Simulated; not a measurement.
# Phonons of Si

Si, tetragonal, space group I4₁/amd (No. 141), with a = 4.759 Å and c = 2.618 Å. The phonons were computed with LDA by linear response on a 4 × 4 × 4 mesh of wavevectors (a plane-wave cutoff of 420 eV and 16 × 16 × 16 k-points), at the computed lattice constants. The density of states beside it is slightly smoothed.

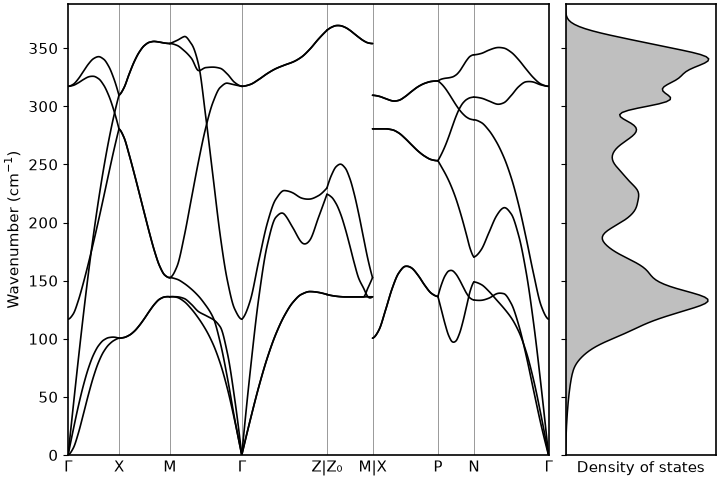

The primitive cell holds two atoms, which makes six branches: three acoustic ones and three optical ones. The highest frequency on these lines is 369 cm⁻¹, between Z₀ and M, about 20 % of the way from Z₀. At 300 K the thermal energy kT corresponds to 209 cm⁻¹; the harmonic heat capacity then reaches 89 % of the classical 3R per mole of atoms. The zero-point energy comes to 42.8 meV per atom.

This is not the usual form of Si, which has the space group Fd3̄m.

The run (DFPT phonons, LDA, Si, 2 atoms, k-mesh 16×16×16, cutoff 420 eV, q-mesh 4×4×4) took 4.6 min on 4 threads of Arm Neoverse V1, shared host.
